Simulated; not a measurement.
## Single-point calculation, with input and output: Cs₃Sb

System: Cs₃Sb (I4/mmm, 4 atoms in the cell).
Method: DFT, r2SCAN, PAW with the program's default frozen-core files, scalar-relativistic; levels at fixed fractional wave vectors of a strained or displaced cell, no spin polarisation.

The structure derives from a Materials Project entry. It belongs to a series of runs on one base structure; here: film at in-plane strain +0.02. Figures and captions count atoms from 1; the log counts them from 0 in places.

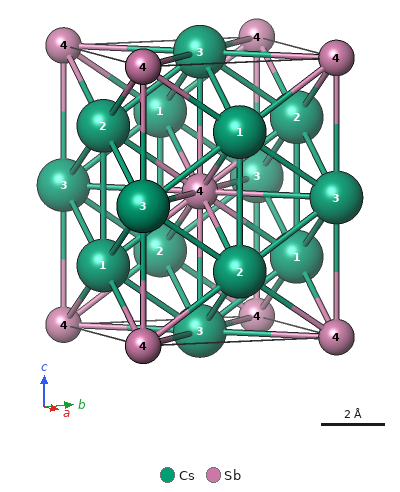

*The structure (ball-and-stick view of the cell 2 times as large as that of the calculation, set on its symmetry axes, seen slightly off an axis; atoms are numbered from 1 in the order of the input).*

Input
```yaml
crystal:
  lattice:
    - [4.7019558091, 4.7019558091, 0.0]
    - [-4.7019558091, 4.7019558091, 0.0]
    - [0.0, 4.7019558091, 4.46761035699]
  atoms:
    - { symbol: Cs, position: [0.75, 0.25, 0.5] }
    - { symbol: Cs, position: [0.25, 0.75, 0.5] }
    - { symbol: Cs, position: [0.5, 0.5, 0.0] }
    - { symbol: Sb, position: [0.0, 0.0, 0.0] }
kpoints:
  mp_grid: { grid: [4, 4, 4] }
scf:
  occupations: { method: fixed }
  convergence: { dr2_threshold: 1.0e-10 }
hamiltonian:
  xc: r2scan
  pseudopotentials: { kind: paw }
output:
  forces: true
  stress: true
  eigenstates:
    kpoints:
      - [0.0, 0.0, 0.0]
      - [-0.5, 0.5, 0.0]
      - [-0.5, -0.5, -0.5]
      - [0.0, 0.0, -0.5]
      - [0.0, -0.5, -0.5]
      - [0.0, 0.5, 0.0]
      - [-0.5, 0.0, 0.0]
      - [-0.5, 0.0, -0.5]
  eigenvalues: true
```

Run on 1 thread of Intel Xeon (Granite Rapids), 64 GiB of memory available, shared host.

Run as:
```bash
dft run input.yaml --threads 1 --pin off --max-ram 3072MiB --backend cpu --events-out ev --progress --plain --runs-dir out
```

Output
```
Engine: dft, x86_64-unknown-linux-gnu
Pseudopotentials: kind: paw
Pseudopotential: Cs, paw, valence charge 9, recommended cutoff 500 eV (meta_gga), Cs.paw
Pseudopotential: Sb, paw, valence charge 15, recommended cutoff 500 eV (meta_gga), Sb.paw
Functional definition: r2SCAN
  parameter k0 = 0.174
  parameter k1 = 0.065
  parameter a1 = 4.9479
  exchange = r2scan_x(k0 = k0, k1 = k1, a1 = a1)
  correlation = r2scan_c
Crystal: 4 atoms, lattice volume = 197.543 Å³
Basis set: ecut = 500 eV, 4993 PW (Γ), exchange–correlation on 200×200×192 points (64 copies of the dense FFT grid, shifted against one another)
Bands: 26, of which v1, the nominal top of the filled ones, is band 21 counted from 1 (20 counted from 0)
Symmetry: 16 space group operations
Space group: I4/mmm (ITA 139), of the structure as read, at distance tolerance 5.8e-5 Å
k-points: 13 of 64
Non-local potential: Cs, projectors of the file, l = 0: 3, l = 1: 2, l = 2: 2, l = 3: 2
Non-local potential: Sb, projectors of the file, l = 0: 2, l = 1: 2, l = 2: 2, l = 3: 2
PAW form: soft (Blöchl's): semilocal exchange-correlation on the pseudo side does not see the compensation charge
PAW frozen core: Cs, regenerated for the run's functional (the file was generated under x = pbe(κ = 0.804, μ = 0.2195149727645171), c = pbe(β = 0.06672455060314922))
PAW frozen core: Sb, regenerated for the run's functional (the file was generated under x = pbe(κ = 0.804, μ = 0.2195149727645171), c = pbe(β = 0.06672455060314922))
PAW one-centre angular grid: Cs, 302 points (default); XC on 160 Gauss nodes
PAW one-centre angular grid: Sb, 590 points (default); XC on 160 Gauss nodes
Initial density: superposition of atomic densities (neutral atoms: chi_scale 0, normalization atom), corrected by the library's trained network
Initial wavefunctions: pseudopotential atomic-orbital guess
Functional: x = r2scan, c = r2scan; τ floored in thin density (d = 2e-4 eV/Å³)
SCF iter   1: F=—  HF=-23558.986436 eV  |F-HF|=—  |Δ(HF+E_count)|=         —  Δρ=4.41e-3  dr2=1.05e-1  dr2_τ=2.15e-3  ethr=1.77e-3  ⟨swp⟩=6.5  Hψ=1409  notcnv=0  defer=27
preconditioner: auto → Resta (q_TF=auto, 2.108 Å⁻¹)  ε∞=2.7  [insulator: Δε(μ)=1.307 eV  Ē_g=10.384 eV  n_scr=26 (ndim 8)  ℏωp=13.5 eV  f_vac=0.000  ε∞_Penn≈2.7]
SCF iter   2: F=—  HF=-23558.993919 eV  |F-HF|=—  |Δ(HF+E_count)|=   7.48e-3  Δρ=1.85e-3  dr2=1.10e-2  dr2_τ=4.57e-4  ethr=2.50e-4  ⟨swp⟩=3.3  Hψ=631  notcnv=0  defer=36
SCF iter   3: F=—  HF=-23558.993221 eV  |F-HF|=—  |Δ(HF+E_count)|=   6.99e-4  Δρ=6.63e-4  dr2=6.65e-4  dr2_τ=5.91e-5  ethr=2.62e-5  ⟨swp⟩=3.2  Hψ=561  notcnv=0  defer=38
SCF iter   4: F=—  HF=-23558.993500 eV  |F-HF|=—  |Δ(HF+E_count)|=   2.79e-4  Δρ=1.43e-4  dr2=4.74e-5  dr2_τ=1.14e-6  ethr=1.58e-6  ⟨swp⟩=2.3  Hψ=551  notcnv=0  defer=38
SCF iter   5: F=—  HF=-23558.993520 eV  |F-HF|=—  |Δ(HF+E_count)|=   2.08e-5  Δρ=2.07e-5  dr2=1.15e-6  dr2_τ=7.30e-8  ethr=1.13e-7  ⟨swp⟩=2.8  Hψ=591  notcnv=0  defer=33
SCF iter   6: F=—  HF=-23558.993477 eV  |F-HF|=—  |Δ(HF+E_count)|=   4.30e-5  Δρ=3.78e-6  dr2=4.30e-8  dr2_τ=1.22e-9  ethr=2.74e-9  ⟨swp⟩=2.0  Hψ=558  notcnv=0  defer=19
SCF iter   7: F=—  HF=-23558.993477 eV  |F-HF|=—  |Δ(HF+E_count)|=   2.06e-8  Δρ=7.43e-7  dr2=1.74e-9  dr2_τ=1.09e-10  ethr=1.02e-10  ⟨swp⟩=3.0  Hψ=598  notcnv=0  defer=19
SCF iter   8: F=-23558.993477 eV  HF=-23558.993477 eV  |F-HF|=2.55e-11  |Δ(HF+E_count)|=  6.33e-10  Δρ=1.46e-7  dr2=5.28e-11  dr2_τ=3.03e-12  ethr=1.00e-12  ⟨swp⟩=14.1  Hψ=2317  notcnv=0
SCF 1 converged in 8 iterations: F = -23558.993477 eV  dr2 = 5.28e-11
  greatest PAW one-centre occupation: 0.993 electrons in one spin orbital (limit 2), on the Sb atom at site 3 (counted from 0), in its partial waves of l = 2
```

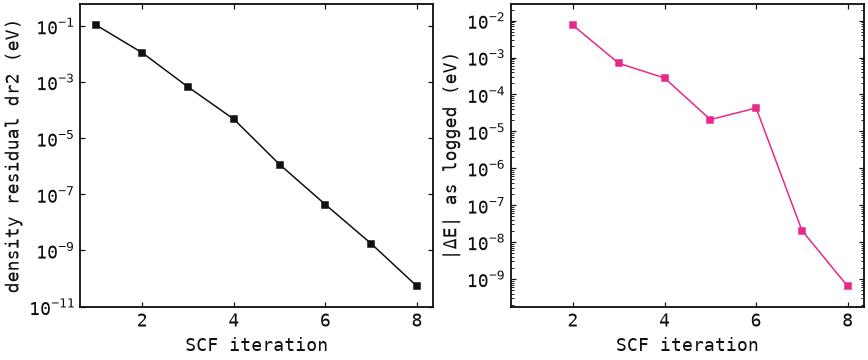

*Convergence of the self-consistent field: density residual dr2 and size of the energy change against the SCF iteration.*

The residual falls at every step.

```
NSCF: frozen V_eff on 8 k-points
SCF converged after 8 iterations
Free energy (F): -23558.993477 eV
Harris-Foulkes:  -23558.993477 eV  (|F-HF|=2.55e-11)
Internal energy: -23558.993477 eV  (E = F + TS)
E sigma→0 (E₀):  -23558.993477 eV
Fermi energy:    5.982085 eV
--- Per-component energies (eV) ---
  E_band       = -369.114808
  E_kinetic    = 634.027720
  E_local      = -2742.389437  (includes V_loc(G=0)·N_el)
  E_nonlocal   = 451.478708
  E_hartree    = 1172.974192
  E_xc         = -615.508569
  E_vxc        = -516.190716  (∫ρ·V_xc dr)
  E_paw        = -19883.130350  (= ΣΔE_a)
  E_vpaw       = -568.592465  (= ΣTr[D̂ρ^β])
  E_aug_tail   = -0.000001  (compensation charges beyond the density's cutoff)
  E_vtau       = 26.603053  (kinetic-family band-sum trace: ∫τ·v_τ [+ j·A + Jᵃ·Aᵃ] dr)
  E_ewald      = -2577.101414
  E_core_change = 0.655675  (= ΣΔE_core)
  E_smearing   = -0.000000  (= −TS)
  E_closure    = 0.000000  (closes the sum)
  Σ components = -23558.993477   (vs F -23558.993477, Δ=0.00e0)
--- Forces (eV/Å), atoms counted from 1 ---
  atom   1  Cs     0.00000000     0.00000000     0.00000000
  atom   2  Cs     0.00000000     0.00000000    -0.00000000
  atom   3  Cs    -0.00000000    -0.00000000     0.00000000
  atom   4  Sb    -0.00000000    -0.00000000     0.00000000
  max |Σ_I F_I| component: 7.89e-30 eV/Å
--- Stress (GPa, compression-positive) ---
       -0.145793      -0.000000       0.000000
       -0.000000      -0.145793       0.000000
        0.000000       0.000000       0.012848
  P = ⅓ Tr σ = -0.0929 GPa (-0.929 kbar)
--- Band table (eV; the first three rows and the last of 13) ---
  k-point 0: bands = ["-21.6457", "-21.6415", "-21.6391", "-21.6391", "-21.6339", "-18.4083", "-17.4263", "-17.3834", "-5.0134", "-5.0134", "-4.9181", "-4.1737", "-4.0497", "-4.0497", "-3.7126", "-3.7126", "-3.6868", "-1.4570", "5.5340", "5.5340", "5.6053", "7.1367", "7.2849", "7.5297", "9.4420", "9.4420"]
  k-point 1: bands = ["-21.6457", "-21.6415", "-21.6391", "-21.6391", "-21.6340", "-18.3995", "-17.4218", "-17.3983", "-5.0892", "-5.0892", "-4.8895", "-4.0286", "-3.9733", "-3.9733", "-3.9556", "-3.7015", "-3.7015", "-1.2952", "4.9953", "5.7297", "5.7297", "7.7166", "8.1059", "8.4538", "9.0910", "9.2569"]
  k-point 2: bands = ["-21.6458", "-21.6415", "-21.6391", "-21.6391", "-21.6340", "-18.3908", "-17.4172", "-17.4132", "-5.1608", "-5.1608", "-4.8401", "-4.3334", "-3.8070", "-3.8070", "-3.7856", "-3.7856", "-3.7204", "-1.2319", "5.2357", "5.9162", "5.9162", "7.4431", "7.9553", "8.8750", "9.1092", "9.1783"]
  k-point 12: bands = ["-21.6457", "-21.6415", "-21.6391", "-21.6391", "-21.6339", "-18.3910", "-17.4155", "-17.4155", "-5.1087", "-5.0300", "-5.0300", "-4.1159", "-3.8936", "-3.8434", "-3.8434", "-3.7825", "-3.7746", "-1.1972", "5.4573", "5.4573", "5.7395", "7.9160", "8.4594", "8.4594", "8.7973", "8.9894"]
```

Results in brief

- outcome: converged
- space group (tolerance 0.01 Å): I4/mmm (139)
- electrons treated: 42
- free energy: −23558.9935 eV
- Fermi energy: 5.982 eV
- gap on the k-point mesh: 1.15 eV
- pressure: −0.09 GPa
- largest force (length of the vector): under 0.001 eV/Å
- wall time: 10 s
- peak memory: 1 GiB
